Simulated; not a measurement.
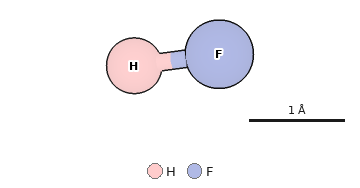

*The structure as given in the input (ball-and-stick view, seen at a tilt).*

Bond lengths as drawn: F–H 0.96 Å.

**HF: geometry relaxation**

HF, computed with RKS PBE0-D4/def2-TZVP.

Input:
```yaml
crystal:
  periodic: [false, false, false]
  atoms:
    - {symbol: H, position_ang: [-1.480505, -1.142917, 0.384056]}
    - {symbol: F, position_ang: [-2.193006, -0.884946, 0.972172]}
basis:
  gaussian: {orbitals: def2-TZVP}
hamiltonian: {xc: pbe0, dispersion: d4}
relax: {f_tol: 0.005, max_steps: 200}
```

Hardware: 4 threads of Arm Neoverse V1, 23 GiB of memory available, shared host.

Run as:
```bash
dft run in.yaml --threads 4 --pin off --events-out ev --progress --plain --max-ram 9574MiB
```

What the program printed:
```
Functional definition: PBE0
  name "PBE0"
  cite "Adamo & Barone, J. Chem. Phys. 110, 6158 (1999) doi:10.1063/1.478522"
  cite "Perdew, Burke & Ernzerhof, Phys. Rev. Lett. 77, 3865 (1996) doi:10.1103/PhysRevLett.77.3865"
  parent pbe
  parameter a = 0.25
  parameter kappa = 0.804
  parameter beta = 0.06672455060314922
  exchange = (1 - a)*pbe_x(kappa = kappa, mu = beta*pi^2/3) + a*exact_x
  correlation = pbe_c(beta = beta)
200 factors; their error is unknown
mean field evaluation 1: about -2730.3694 eV, gradient 3.1e1 eV
mean field evaluation 2: about -2728.9472 eV, gradient 4.6e1 eV
mean field evaluation 4: about -2731.7467 eV, gradient 1.5e-1 eV
mean field evaluation 8: about -2731.7593 eV, gradient 1.3e-3 eV
mean field -2731.75927925 eV, -100.3903018594 hartree, gradient 7.4e-6 eV, S^2 0.000000; 0 other end points of the search recorded, 0 dependent functions left out
the calculation of the forces begins
reference -2731.75928822 eV, -100.3903021891 hartree; 5, 5 occupied and 32, 32 virtual orbitals, 200 factors
relax step   1: F+E_penalty+E_count = -2731.76080535 eV  Δ(F+E_penalty+E_count) = +0.000e0 eV  max|allowed force component| = 1.535e0 eV/Å  Δτ_max = 0.0000 Å  (21 SCF iters, accepted)
these checks for a lower state are left out or cut short: starts, cluster_reference, orbital_swaps, neighbouring_geometries, increment
200 factors; their error is unknown
mean field evaluation 16: about -2731.7993 eV, gradient 1.9e-1 eV
mean field -2731.79936661 eV, -100.3917750428 hartree, gradient 2.5e-5 eV, S^2 0.000000; 0 other end points of the search recorded, 0 dependent functions left out
the calculation of the forces begins
reference -2731.79937518 eV, -100.3917753577 hartree; 5, 5 occupied and 32, 32 virtual orbitals, 200 factors
relax step   2: F+E_penalty+E_count = -2731.80088281 eV  Δ(F+E_penalty+E_count) = -4.008e-2 eV  max|allowed force component| = 3.868e-1 eV/Å  Δτ_max = 0.0152 Å  (24 SCF iters, accepted)
these checks for a lower state are left out or cut short: starts, cluster_reference, orbital_swaps, neighbouring_geometries, increment
200 factors; their error is unknown
mean field -2731.80167307 eV, -100.3918598037 hartree, gradient 2.5e-5 eV, S^2 0.000000; 0 other end points of the search recorded, 0 dependent functions left out
the calculation of the forces begins
reference -2731.80168150 eV, -100.3918601133 hartree; 5, 5 occupied and 32, 32 virtual orbitals, 200 factors
relax step   3: F+E_penalty+E_count = -2731.80318606 eV  Δ(F+E_penalty+E_count) = -2.303e-3 eV  max|allowed force component| = 4.279e-2 eV/Å  Δτ_max = 0.0049 Å  (25 SCF iters, accepted)
these checks for a lower state are left out or cut short: starts, cluster_reference, orbital_swaps, neighbouring_geometries, increment
200 factors; their error is unknown
mean field evaluation 32: about -2731.8017 eV, gradient 1.9e-1 eV
mean field -2731.80168862 eV, -100.3918603750 hartree, gradient 2.5e-5 eV, S^2 0.000000; 0 other end points of the search recorded, 0 dependent functions left out
the calculation of the forces begins
reference -2731.80169706 eV, -100.3918606854 hartree; 5, 5 occupied and 32, 32 virtual orbitals, 200 factors
relax step   4: F+E_penalty+E_count = -2731.80320211 eV  Δ(F+E_penalty+E_count) = -1.605e-5 eV  max|allowed force component| = 2.729e-2 eV/Å  Δτ_max = 0.0008 Å  (25 SCF iters, accepted)
these checks for a lower state are left out or cut short: starts, cluster_reference, orbital_swaps, neighbouring_geometries, increment
200 factors; their error is unknown
mean field -2731.80169997 eV, -100.3918607921 hartree, gradient 2.5e-5 eV, S^2 0.000000; 0 other end points of the search recorded, 0 dependent functions left out
the calculation of the forces begins
reference -2731.80170840 eV, -100.3918611022 hartree; 5, 5 occupied and 32, 32 virtual orbitals, 200 factors
relax step   5: F+E_penalty+E_count = -2731.80321326 eV  Δ(F+E_penalty+E_count) = -1.115e-5 eV  max|allowed force component| = 4.065e-5 eV/Å  Δτ_max = 0.0003 Å  (25 SCF iters, accepted)
200 factors; their error is unknown
mean field evaluation 64: about -2731.8017 eV, gradient 6.9e-6 eV
```

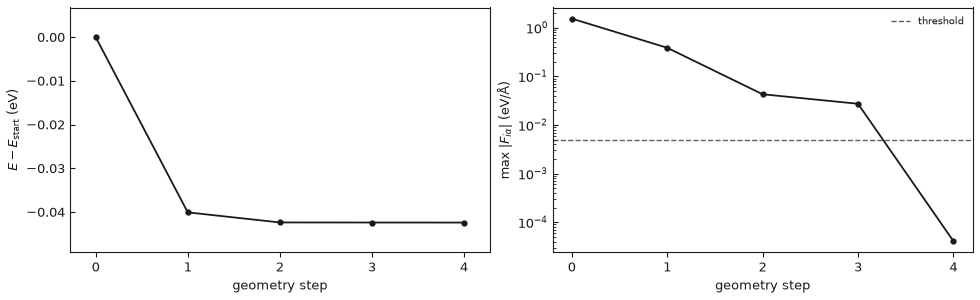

*Progress of the relaxation, step by step (the first geometry is step 0 here and step 1 in the log).*

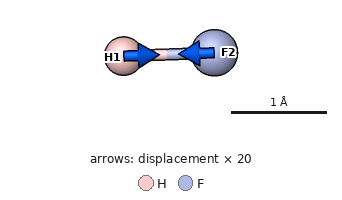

*The starting structure with the displacements as blue arrows, magnified 20 times (ball-and-stick view, seen at a tilt). The two geometries are laid on each other by the best rigid fit.*

After 4 geometry steps the energy has fallen by 0.042 eV. The largest force component goes from 1.5 to under 0.0001 eV/Å. The largest moves after the best rigid fit, 0.020 Å, are those of H1 and F2. Largest moves by element: H 0.020 Å, F 0.020 Å. Among the contacts that change: H1–F2 0.959 → 0.920 Å. (Atoms are counted from 1 in the order of the input.)

```
mean field -2731.80169997 eV, -100.3918607921 hartree, gradient 2.5e-5 eV, S^2 0.000000; 1 other end points of the search recorded, 0 dependent functions left out
the calculation of the forces begins
reference -2731.80170840 eV, -100.3918611022 hartree; 5, 5 occupied and 32, 32 virtual orbitals, 200 factors
Total energy: -2731.80322170 eV, -100.3919167147 hartree
Atom 0 at    -1.495048    -1.137651     0.396060 Å, force    -0.000041     0.000015     0.000034 eV/Å
Atom 1 at    -2.178463    -0.890212     0.960168 Å, force     0.000041    -0.000015    -0.000034 eV/Å
Dipole moment:     0.297732    -0.107798    -0.245755 e Å
```

Trajectory as extended XYZ (Å, eV, eV/Å), 5 frames, from step=1 to step=5:
```
2
Properties=species:S:1:pos:R:3:forces:R:3 step=1 energy=-2731.76080
H    -1.4805   -1.1429    0.3841   -1.5353   0.5559   1.2673
F    -2.1930   -0.8849    0.9722    1.5353  -0.5559  -1.2673
2
Properties=species:S:1:pos:R:3:forces:R:3 step=2 energy=-2731.80088
H    -1.4918   -1.1388    0.3933   -0.3868   0.1400   0.3193
F    -2.1818   -0.8890    0.9629    0.3868  -0.1400  -0.3193
2
Properties=species:S:1:pos:R:3:forces:R:3 step=3 energy=-2731.80319
H    -1.4954   -1.1375    0.3963    0.0428  -0.0155  -0.0353
F    -2.1781   -0.8903    0.9599   -0.0428   0.0155   0.0353
2
Properties=species:S:1:pos:R:3:forces:R:3 step=4 energy=-2731.80320
H    -1.4948   -1.1377    0.3959   -0.0273   0.0099   0.0225
F    -2.1787   -0.8901    0.9604    0.0273  -0.0099  -0.0225
2
Properties=species:S:1:pos:R:3:forces:R:3 step=5 energy=-2731.80321
H    -1.4950   -1.1377    0.3961    0.0000   0.0000   0.0000
F    -2.1785   -0.8902    0.9602    0.0000   0.0000   0.0000
```

Key numbers:

```csv
quantity,value
outcome,converged
total energy,−2731.8032 eV
mean-field energy,−2731.8017 eV
dispersion energy,−0.0015 eV
SCF solution under orbital rotations,stable
largest force (length of the vector) at the end,under 0.001 eV/Å
dipole moment,1.93 D
wall time,0.65 s (CPU time 1.7 s)
peak memory,0.46 GiB
```
